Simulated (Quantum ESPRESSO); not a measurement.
# Monolayer MgCl2, strain +4 %: surface electronic structure, part 3 of 4

Aim: the bands that angle-resolved photoemission would see on monolayer MgCl2, strain +4 %, and the vacuum level.

Quantum ESPRESSO 7.5; DFT, PBEsol, plane waves, ultrasoft GBRV pseudopotentials, scalar-relativistic.

So far, gap on the k-mesh (eV): step 2 (relaxation) 5.18.

### 5. Projected DOS and spectra

projwfc.x splits the states by atom and shell, which the spectra need, since each shell has its own cross section.

projwfc.in

```
&projwfc
  prefix = 'pes'
  outdir = './tmp'
  filpdos = 'pes'
  ngauss = 0
  degauss = 0.00882
  DeltaE = 0.05
  Emin = -34.4
  Emax = 7.6
/
```

Command:

```sh
$ OMP_NUM_THREADS=1 mpirun -n 4 projwfc.x -in projwfc.in > projwfc.out
```

The program printed:

```text
[banner, memory and clock lines left out]
Program PROJWFC v.7.5 starts

          URL

     ./tmp/pes.save/

     IMPORTANT: XC functional enforced from input :
     Exchange-correlation= PBESOL
                           (   1   4  10   8   0   0   0)
     Any further DFT definition will be discarded
     Please, verify this is what you really want

     negative rho (up, down):  3.071E-02 0.000E+00

     Gaussian broadening (read from input): ngauss,degauss=   0    0.008820

     Calling projwave ....
     one sub-group per band group will be used

     linear algebra parallelized on   4 procs

  Problem Sizes
  natomwfc =           13
  nx       =            7
  nbnd     =           20
  nkstot   =           10
  npwx     =         2177
  nkb      =           55

     Atomic states used for projection
     (read from pseudopotential files):

     state #   1: atom   1 (Cl ), wfc  1 (l=0 m= 1)
     state #   2: atom   1 (Cl ), wfc  2 (l=1 m= 1)
     state #   3: atom   1 (Cl ), wfc  2 (l=1 m= 2)
     state #   4: atom   1 (Cl ), wfc  2 (l=1 m= 3)
     state #   5: atom   2 (Mg ), wfc  1 (l=0 m= 1)
     state #   6: atom   2 (Mg ), wfc  2 (l=1 m= 1)
     state #   7: atom   2 (Mg ), wfc  2 (l=1 m= 2)
     state #   8: atom   2 (Mg ), wfc  2 (l=1 m= 3)
     state #   9: atom   2 (Mg ), wfc  3 (l=0 m= 1)
     state #  10: atom   3 (Cl ), wfc  1 (l=0 m= 1)
     state #  11: atom   3 (Cl ), wfc  2 (l=1 m= 1)
     state #  12: atom   3 (Cl ), wfc  2 (l=1 m= 2)
     state #  13: atom   3 (Cl ), wfc  2 (l=1 m= 3)

 k =   0.0000000000  0.0000000000  0.0000000000
==== e(   1) =   -78.86552 eV ====
     psi = 0.998*[#   5]
    |psi|^2 = 1.000
==== e(   2) =   -45.85527 eV ====
     psi = 1.000*[#   6]
    |psi|^2 = 1.000
==== e(   3) =   -45.81178 eV ====
     psi = 0.499*[#   7]+0.499*[#   8]
    |psi|^2 = 1.000
==== e(   4) =   -45.81178 eV ====
     psi = 0.499*[#   7]+0.499*[#   8]
    |psi|^2 = 1.000
==== e(   5) =   -18.59942 eV ====
     psi = 0.411*[#   1]+0.411*[#  10]+0.173*[#   9]+0.001*[#   2]+0.001*[#  11]

    |psi|^2 = 0.999
==== e(   6) =   -18.19476 eV ====
     psi = 0.499*[#   1]+0.499*[#  10]
    |psi|^2 = 0.997
==== e(   7) =    -7.24637 eV ====
     psi = 0.441*[#   2]+0.441*[#  11]+0.076*[#   9]+0.017*[#   1]+0.017*[#  10]
          +0.001*[#   5]
    |psi|^2 = 0.994
==== e(   8) =    -7.14343 eV ====
     psi = 0.458*[#   3]+0.458*[#  13]+0.031*[#   4]+0.031*[#  12]
    |psi|^2 = 0.981
==== e(   9) =    -7.14343 eV ====
     psi = 0.458*[#   3]+0.458*[#  13]+0.031*[#   4]+0.031*[#  12]
    |psi|^2 = 0.981
==== e(  10) =    -6.26010 eV ====
     psi = 0.494*[#   2]+0.494*[#  11]
    |psi|^2 = 0.988
==== e(  11) =    -5.78466 eV ====
     psi = 0.464*[#   4]+0.464*[#  12]+0.033*[#   3]+0.033*[#  13]
    |psi|^2 = 0.994
==== e(  12) =    -5.78466 eV ====
     psi = 0.464*[#   4]+0.464*[#  12]+0.033*[#   3]+0.033*[#  13]
    |psi|^2 = 0.994
==== e(  13) =    -0.56264 eV ====
     psi = 0.703*[#   9]+0.067*[#   1]+0.067*[#  10]+0.047*[#   2]+0.047*[#  11]

    |psi|^2 = 0.929
==== e(  14) =     0.76130 eV ====
     psi = 0.003*[#   2]+0.003*[#  11]
    |psi|^2 = 0.007
==== e(  15) =     2.01973 eV ====
     psi = 0.007*[#   9]+0.001*[#   1]+0.001*[#   2]+0.001*[#  10]+0.001*[#  11]

    |psi|^2 = 0.012
==== e(  16) =     2.14552 eV ====

    |psi|^2 = 0.000
[...]
psi = 0.023*[#   9]+0.001*[#   1]+0.001*[#   2]+0.001*[#  10]+0.001*[#  11]

[...]
psi = 0.004*[#   3]+0.004*[#  13]+0.003*[#   4]+0.003*[#  12]
[...]
k =   0.0000000000  0.1666666667  0.0000000000
[...]
psi = 0.998*[#   5]
[...]
psi = 1.000*[#   6]
[...]
psi = 0.499*[#   7]+0.499*[#   8]
[...]
psi = 0.499*[#   7]+0.499*[#   8]
[...]
psi = 0.421*[#   1]+0.421*[#  10]+0.154*[#   9]+0.001*[#   2]+0.001*[#  11]

[...]
psi = 0.498*[#   1]+0.498*[#  10]
[...]
psi = 0.326*[#   3]+0.326*[#  13]+0.110*[#   2]+0.110*[#  11]+0.076*[#   9]
          +0.011*[#   1]+0.011*[#  10]+0.007*[#   4]+0.007*[#  12]+0.001*[#   5]

[...]
psi = 0.465*[#   3]+0.465*[#  13]+0.025*[#   4]+0.025*[#  12]
[...]
psi = 0.338*[#   2]+0.338*[#  11]+0.082*[#   3]+0.082*[#  13]+0.054*[#   4]
          +0.054*[#  12]+0.025*[#   9]+0.007*[#   1]+0.007*[#  10]
[...]
psi = 0.384*[#   2]+0.384*[#  11]+0.056*[#   4]+0.056*[#  12]+0.055*[#   3]
          +0.055*[#  13]
[...]
psi = 0.377*[#   4]+0.377*[#  12]+0.112*[#   2]+0.112*[#  11]+0.008*[#   3]
          +0.008*[#  13]
[...]
psi = 0.472*[#   4]+0.472*[#  12]+0.026*[#   3]+0.026*[#  13]
[...]
psi = 0.679*[#   9]+0.056*[#   1]+0.056*[#  10]+0.038*[#   2]+0.038*[#  11]
          +0.016*[#   3]+0.016*[#  13]+0.002*[#   4]+0.002*[#  12]
[...]
psi = 0.011*[#   9]+0.002*[#   2]+0.002*[#  11]+0.001*[#   1]+0.001*[#  10]

[...]
psi = 0.012*[#   9]+0.001*[#   1]+0.001*[#   2]+0.001*[#  10]+0.001*[#  11]

[...]
psi = 0.001*[#   3]+0.001*[#  13]
[...]
psi = 0.017*[#   9]+0.001*[#   2]+0.001*[#  11]
[...]
psi = 0.002*[#   9]
[...]
psi = 0.002*[#   9]+0.001*[#   4]+0.001*[#  12]+0.001*[#   3]+0.001*[#  13]

[...]
k =   0.0000000000  0.3333333333  0.0000000000
[...]
psi = 0.997*[#   5]
[...]
psi = 0.999*[#   6]
[...]
psi = 0.499*[#   7]+0.499*[#   8]
[...]
psi = 0.499*[#   7]+0.499*[#   8]
[...]
psi = 0.445*[#   1]+0.445*[#  10]+0.106*[#   9]+0.001*[#   2]+0.001*[#  11]

[...]
psi = 0.496*[#   1]+0.496*[#  10]+0.003*[#   9]
[...]
psi = 0.355*[#   3]+0.355*[#  13]+0.126*[#   9]+0.061*[#   2]+0.061*[#  11]
          +0.010*[#   1]+0.010*[#  10]+0.003*[#   4]+0.003*[#  12]+0.002*[#   5]

[...]
+0.009*[#   3]+0.009*[#  13]+0.005*[#   1]+0.005*[#  10]
[...]
psi = 0.481*[#   3]+0.481*[#  13]+0.009*[#   4]+0.009*[#  12]
[...]
+0.065*[#  12]
[...]
psi = 0.253*[#   2]+0.253*[#  11]+0.245*[#   4]+0.245*[#  12]
[...]
psi = 0.488*[#   4]+0.488*[#  12]+0.009*[#   3]+0.009*[#  13]
[...]
+0.021*[#   2]+0.021*[#  11]+0.002*[#   4]+0.002*[#  12]
[...]
psi = 0.491*[#   3]+0.491*[#  13]
[...]
+0.001*[#   1]+0.001*[#  10]
[...]
psi = 0.260*[#   2]+0.260*[#  11]+0.238*[#   4]+0.238*[#  12]
[...]
psi = 0.497*[#   4]+0.497*[#  12]
[...]
+0.013*[#   2]+0.013*[#  11]
[...]
psi = 0.003*[#   4]+0.003*[#  12]+0.002*[#   2]+0.002*[#  11]
[...]
+0.004*[#   2]+0.004*[#  11]
[...]
psi = 0.022*[#   9]+0.003*[#   3]+0.003*[#  13]
[...]
k =   0.1666666667  0.1666666667  0.0000000000
[...]
psi = 0.997*[#   5]
[...]
psi = 0.999*[#   6]
[...]
+0.013*[#   1]+0.013*[#  10]+0.002*[#   4]+0.002*[#  12]+0.002*[#   5]

[...]
+0.027*[#  12]
[...]
+0.072*[#  12]+0.014*[#   9]+0.005*[#   1]+0.005*[#  10]
[...]
+0.070*[#  12]
[...]
+0.023*[#  13]+0.001*[#   9]
[...]
+0.003*[#  13]
[...]
+0.030*[#   3]+0.030*[#  13]+0.003*[#   4]+0.003*[#  12]
[...]
+0.002*[#   2]+0.002*[#  11]
[...]
psi = 0.004*[#   9]+0.004*[#   3]+0.004*[#  13]
[...]
psi = 0.011*[#   9]+0.001*[#   4]+0.001*[#  12]
[...]
+0.001*[#  11]
[...]
psi = 0.012*[#   9]+0.004*[#   3]+0.004*[#  13]
[...]
k =   0.1666666667  0.3333333333  0.0000000000
[...]
psi = 0.996*[#   5]+0.001*[#   3]+0.001*[#  13]
[...]
psi = 0.999*[#   6]
[...]
psi = 0.497*[#   1]+0.497*[#  10]+0.002*[#   9]
[...]
+0.010*[#   1]+0.010*[#  10]+0.002*[#   5]+0.001*[#   4]+0.001*[#  12]

[...]
+0.028*[#  12]+0.007*[#   9]
[...]
+0.065*[#  13]+0.007*[#   9]+0.003*[#   1]+0.003*[#  10]
[...]
+0.073*[#  12]
[...]
+0.014*[#  13]
[...]
psi = 0.400*[#   4]+0.400*[#  12]+0.098*[#   2]+0.098*[#  11]
[...]
+0.020*[#   2]+0.020*[#  11]+0.002*[#   4]+0.002*[#  12]+0.001*[#   5]

[...]
+0.003*[#   1]+0.003*[#  10]+0.001*[#   4]+0.001*[#  12]
[...]
+0.001*[#   1]+0.001*[#  10]
[...]
psi = 0.002*[#   9]+0.001*[#   3]+0.001*[#  13]
[...]
k =   0.1666666667 -0.5000000000  0.0000000000
[...]
psi = 0.996*[#   5]+0.002*[#   3]+0.002*[#  13]
[...]
psi = 0.999*[#   6]
[...]
psi = 0.466*[#   1]+0.466*[#  10]+0.064*[#   9]
[...]
psi = 0.497*[#   1]+0.497*[#  10]+0.001*[#   2]+0.001*[#  11]
[...]
+0.008*[#   1]+0.008*[#  10]+0.002*[#   5]
[...]
+0.002*[#  10]
[...]
+0.001*[#   1]+0.001*[#  10]
[...]
psi = 0.292*[#   4]+0.292*[#  12]+0.204*[#   2]+0.204*[#  11]
[...]
+0.012*[#   2]+0.012*[#  11]+0.001*[#   5]
[...]
+0.001*[#   1]+0.001*[#  10]
[...]
+0.002*[#   2]+0.002*[#  11]
[...]
k =   0.3333333333  0.3333333333  0.0000000000
[...]
psi = 0.995*[#   5]+0.002*[#   3]+0.002*[#  13]
[...]
psi = 0.999*[#   6]
[...]
+0.006*[#   1]+0.006*[#  10]+0.002*[#   5]
[...]
+0.007*[#  12]
[...]
+0.010*[#  13]+0.005*[#   9]+0.003*[#   1]+0.003*[#  10]
[...]
+0.057*[#  13]
[...]
+0.014*[#  13]
[...]
+0.007*[#   1]+0.007*[#  10]
[...]
+0.001*[#  13]
[...]
+0.005*[#   2]+0.005*[#  11]+0.002*[#   5]
[...]
psi = 0.004*[#   9]
[...]
psi = 0.005*[#   9]+0.004*[#   4]+0.004*[#  12]
[...]
psi = 0.018*[#   9]
[...]
k =   0.3333333333 -0.5000000000  0.0000000000
[...]
psi = 0.994*[#   5]+0.002*[#   3]+0.002*[#  13]
[...]
psi = 0.999*[#   6]
[...]
psi = 0.486*[#   1]+0.486*[#  10]+0.024*[#   9]+0.001*[#   2]+0.001*[#  11]

[...]
psi = 0.376*[#   3]+0.376*[#  13]+0.217*[#   9]+0.008*[#   2]+0.008*[#  11]
          +0.003*[#   1]+0.003*[#  10]+0.002*[#   5]
[...]
psi = 0.465*[#   3]+0.465*[#  13]+0.024*[#   2]+0.024*[#  11]+0.001*[#   6]

[...]
psi = 0.359*[#   4]+0.359*[#  12]+0.131*[#   2]+0.131*[#  11]+0.001*[#   1]
          +0.001*[#  10]
[...]
psi = 0.453*[#   2]+0.453*[#  11]+0.038*[#   3]+0.038*[#  13]+0.002*[#   9]
          +0.001*[#   1]+0.001*[#  10]
[...]
psi = 0.067*[#   9]+0.007*[#   2]+0.007*[#  11]+0.004*[#   3]+0.004*[#  13]
          +0.001*[#   1]+0.001*[#  10]
[...]
psi = 0.496*[#   9]+0.083*[#   3]+0.083*[#  13]+0.006*[#   1]+0.006*[#  10]
          +0.005*[#   2]+0.005*[#  11]+0.002*[#   5]
[...]
psi = 0.008*[#   9]+0.004*[#   3]+0.004*[#  13]
[...]
psi = 0.003*[#   4]+0.003*[#  12]
[...]
psi = 0.117*[#   9]+0.012*[#   3]+0.012*[#  13]+0.001*[#   1]+0.001*[#  10]

[...]
k =  -0.5000000000 -0.5000000000  0.0000000000
[...]
psi = 0.993*[#   5]+0.003*[#   3]+0.003*[#  13]+0.001*[#   9]
[...]
psi = 0.999*[#   6]
[...]
psi = 0.499*[#   7]+0.499*[#   8]
[...]
psi = 0.499*[#   7]+0.499*[#   8]
[...]
psi = 0.497*[#   1]+0.497*[#  10]+0.001*[#   2]+0.001*[#  11]
[...]
psi = 0.497*[#   1]+0.497*[#  10]+0.001*[#   2]+0.001*[#  11]
[...]
psi = 0.377*[#   3]+0.377*[#  13]+0.238*[#   9]+0.002*[#   5]
[...]
psi = 0.491*[#   3]+0.491*[#  13]+0.001*[#   6]
[...]
psi = 0.494*[#   4]+0.494*[#  12]
[...]
psi = 0.489*[#   2]+0.489*[#  11]+0.001*[#   1]+0.001*[#  10]
[...]
psi = 0.489*[#   2]+0.489*[#  11]+0.001*[#   1]+0.001*[#  10]
[...]
psi = 0.499*[#   4]+0.499*[#  12]
[...]
==== e(  13) =     1.57284 eV ====
     psi = 0.006*[#   2]+0.006*[#  11]
    |psi|^2 = 0.013
==== e(  14) =     1.57284 eV ====
     psi = 0.006*[#   2]+0.006*[#  11]
    |psi|^2 = 0.013
==== e(  15) =     2.86109 eV ====
     psi = 0.454*[#   9]+0.087*[#   3]+0.087*[#  13]+0.003*[#   5]
    |psi|^2 = 0.630
==== e(  16) =     4.29565 eV ====
     psi = 0.004*[#   4]+0.004*[#  12]
    |psi|^2 = 0.008
==== e(  17) =     4.62195 eV ====

    |psi|^2 = 0.002
==== e(  18) =     5.22235 eV ====
     psi = 0.267*[#   9]+0.029*[#   3]+0.029*[#  13]+0.001*[#   5]
    |psi|^2 = 0.327
==== e(  19) =     5.68079 eV ====

    |psi|^2 = 0.000
==== e(  20) =     6.06542 eV ====

    |psi|^2 = 0.001

Lowdin Charges:

     Atom #   1: total charge =   7.6790, s =  1.9289,
     Atom #   1: total charge =   7.6790, p =  5.7502, pz=  1.9284, px=  1.8402, py=  1.9815,
     Atom #   2: total charge =   8.4979, s =  2.4981,
     Atom #   2: total charge =   8.4979, p =  5.9998, pz=  1.9999, px=  1.9999, py=  1.9999,
     Atom #   3: total charge =   7.6790, s =  1.9289,
     Atom #   3: total charge =   7.6790, p =  5.7502, pz=  1.9284, px=  1.9815, py=  1.8402,
     Spilling Parameter:   0.0060
```

It took 1 s on 4 MPI ranks of Arm Neoverse V2, shared host.

This step gave:

- zero of energy: valence-band maximum
- gap from the DOS mesh: 5.179 eV
- share of occupied states in no projected shell: 0.0081 of the occupied states in the window

The DOS has structure finer than the step of the table below, so its rows give means over 2 eV, whole bins alone (the curve runs from -14.6 to 9.67 eV). Peaks (eV: height): total -12.5: 11.8, -1.3: 9.28, -0.6: 8.99, 0.0: 9.30; Cl 3p -2.4: 2.59, -1.3: 9, -0.6: 8.88, 0.0: 9.27; Cl 3s -12.5: 11.5; Mg 3s 5.7: 0.608, 6.1: 0.649, 6.9: 1.17, 8.5: 0.965; Mg 3p* 8.3: 3.32, 8.8: 5.31, 9.2: 3.90.

* holds the states left over by the projection beside any projected weight of its own. Table of DOS by E, zero at the valence-band maximum; means over each step; values in states/eV/cell:

```
E (eV)    total    Cl 3p    Cl 3s    Mg 3s  Mg 3p*
   -12     1.99  0.00427     1.89   0.0876  6.5e-4
   -10        0        0        0        0       0
    -8        0        0        0        0       0
    -6        0        0        0        0       0
    -4  0.00390  0.00296        0   9.1e-4  2.3e-5
    -2     2.99     2.76   0.0243    0.161  0.0463
     0     3.01     2.98  0.00190  0.00127  0.0207
     2        0        0        0        0       0
     4  0.00142   1.3e-4   1.9e-4   1.0e-3  1.0e-4
     6    0.755   0.0747   0.0476    0.374   0.259
     8     3.16   0.0988   0.0168    0.288    2.75
```

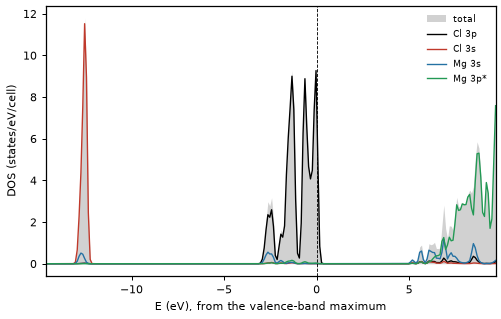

DOS against E.

Sums over each group's atoms; a table of it gives point samples, which can step over narrow peaks. The DOS of the group by E, zero at the valence-band maximum; values in states/eV:

```
E (eV)  layer 1: Cl 3p  layer 3: Cl 3p  layer 1: Cl 3s  layer 3: Cl 3s  layer 2: Mg 3s
   -14               0               0               0               0               0
   -12          4.5e-6          4.5e-6         0.00441         0.00441          1.6e-5
   -10               0               0               0               0               0
    -8               0               0               0               0               0
    -6               0               0               0               0               0
    -4               0               0               0               0               0
    -2           0.526           0.526          0.0144          0.0144           0.122
     0            3.49            3.49          3.7e-4          3.7e-4          3.7e-4
     2               0               0               0               0               0
     4               0               0               0               0               0
     6          0.0404          0.0404          0.0292          0.0292           0.415
     8          0.0106          0.0106         0.00202         0.00202          0.0359
```

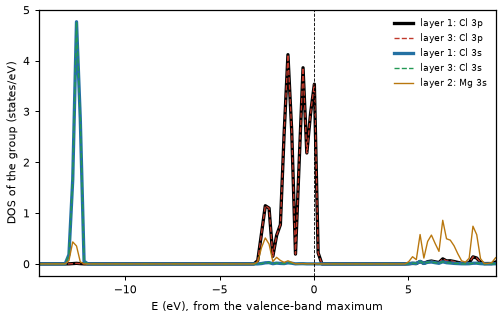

DOS of the group against E.

This run's widths, added to any smearing of the DOS itself: Gaussian 0.2 eV, Lorentzian 0.05 eV. The intensity by binding energy, zero at the valence-band maximum; values in % of the maximum within 13 eV:

```
binding energy (eV)  21.2 eV  150 eV  250 eV  1486.7 eV  5414.7 eV
                  0     80.6    77.5    67.4       20.6       6.35
                  2     14.6    14.4    12.6       4.16       1.56
                  4    0.188   0.189   0.165     0.0562     0.0226
                  6   0.0540  0.0609  0.0542     0.0228     0.0132
                  8   0.0263  0.0430  0.0397     0.0244     0.0197
                 10   0.0156  0.0709  0.0690     0.0599     0.0571
                 12        -    1.72    1.72       1.72       1.72
                 14        -   0.191   0.191      0.186      0.185
```

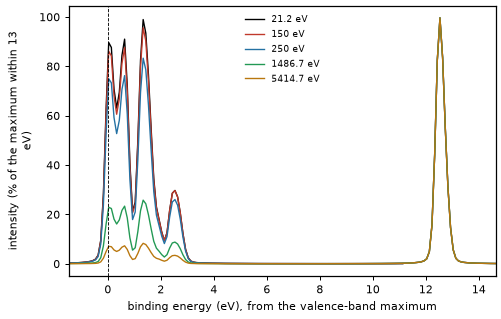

Intensity against binding energy.

Maxima picked by a test of local sharpness, so broad peaks and shoulders can be missing; peaks within 0.45 eV of a curve's cut are left out. Valence peaks, by row:

```
photon energy (eV)  binding energy (eV)  height (% of the maximum within 13 eV)  main shell  its share (%)
              21.2                2.508                                   29.94       Cl 3p          99.16
              21.2                1.358                                     100       Cl 3p          99.95
              21.2               0.6082                                   92.25       Cl 3p          99.98
              21.2              0.05819                                   93.02       Cl 3p          99.99
               150                12.51                                     100       Cl 3s          99.38
               150                2.508                                   29.88       Cl 3p          95.42
               150                1.358                                   96.63       Cl 3p          99.34
               150               0.6082                                   88.75       Cl 3p          99.81
               150              0.05819                                   89.36       Cl 3p          99.96
               250                12.51                                     100       Cl 3s          99.39
               250                2.508                                   26.23       Cl 3p          94.64
               250                1.358                                   84.17       Cl 3p          99.26
               250               0.6082                                   77.26       Cl 3p           99.8
               250              0.05819                                   77.78       Cl 3p          99.96
              1487                12.51                                     100       Cl 3s          99.59
              1487                2.508                                   8.836       Cl 3p          85.71
              1487                1.358                                   26.03       Cl 3p          97.94
              1487               0.6082                                   23.64       Cl 3p           99.5
              1487              0.05819                                   23.74       Cl 3p          99.92
              5415                12.51                                     100       Cl 3s          99.71
              5415                1.358                                   8.354       Cl 3p          93.96
              5415               0.6082                                   7.355       Cl 3p          98.49
              5415              0.05819                                   7.322       Cl 3p          99.77
```

The intensity has structure finer than the step of the table below, so its rows give means over 2 eV, whole bins alone (the curve runs from -14.6 to 1.47 eV). Peaks (eV: height): Cl K-beta -0.4: 99.8; Cl K-beta, E along x -1.4: 91.5, -0.2: 89.7; Cl K-beta, E along y -1.4: 91.5, -0.2: 89.7; Cl K-beta, E along z -0.6: 142; Cl L2,3 -12.5: 99.4.

Shapes are the site's partial DOS without matrix elements, which overweights lines from ligand s bands. The intensity by emission energy less the core level's binding energy, zero at the valence-band maximum; means over each step; values in % of the unpolarised maximum:

```
emission energy less the core level's binding energy (eV)  Cl K-beta  Cl K-beta, E along x  Cl K-beta, E along y  Cl K-beta, E along z  Cl L2,3  Mg L2,3
                                                      -12      0.317                 0.267                 0.267                 0.417     32.8     20.8
                                                      -10      0.374                 0.378                 0.378                 0.364    0.189  0.00149
                                                       -8      0.630                 0.647                 0.647                 0.593   0.0516   8.2e-4
                                                       -6       1.33                  1.40                  1.40                  1.19   0.0249  0.00139
                                                       -4       6.17                  7.24                  7.24                  4.02   0.0285     2.23
                                                       -2       57.9                  61.6                  61.6                  50.3    0.437     40.7
                                                        0       65.6                  60.3                  60.3                  76.1   0.0586    0.547
```

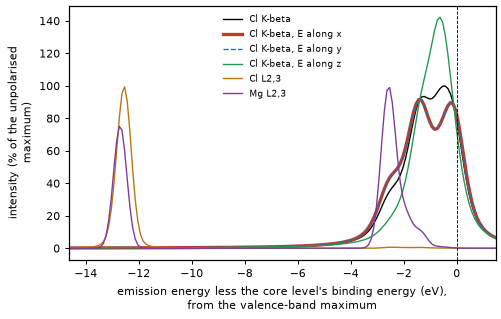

Intensity, plotted against emission energy less the core level's binding energy.

Window up to 9.7 eV. Shell moments, by row:

```
element  shell  occupied states an atom  centre of occupied part (eV)  rms width of occupied part (eV)  centre up to the window's top (eV)  rms width up to the window's top (eV)
     Cl     3s                    1.929                        -12.42                            1.244                              -11.79                                  3.625
     Cl     3p                    5.746                       -0.9998                           0.8403                              -0.733                                  1.708
     Mg     3s                   0.5053                        -6.026                             4.94                               3.538                                  6.429
     Mg    3p*                   0.1355                        -1.387                            1.287                               8.388                                  1.482
```

(Continued in part 4 of 4.)

[Logs are printed without paths, hosts, clocks, repeated set-up lines and the standing remarks that a program may print on its own settings, such as how far it seeks lower states.]

[Hosts, paths, dates, database ids (printed as entryN), source tags and the programs' standing remarks are cut or masked in the printed files.]

[Maps of the electrostatic potential energy from the unnamed code leave out the sawtooth potential of an applied field or a dipole correction, so their vacuum need not be flat; work functions include it.]
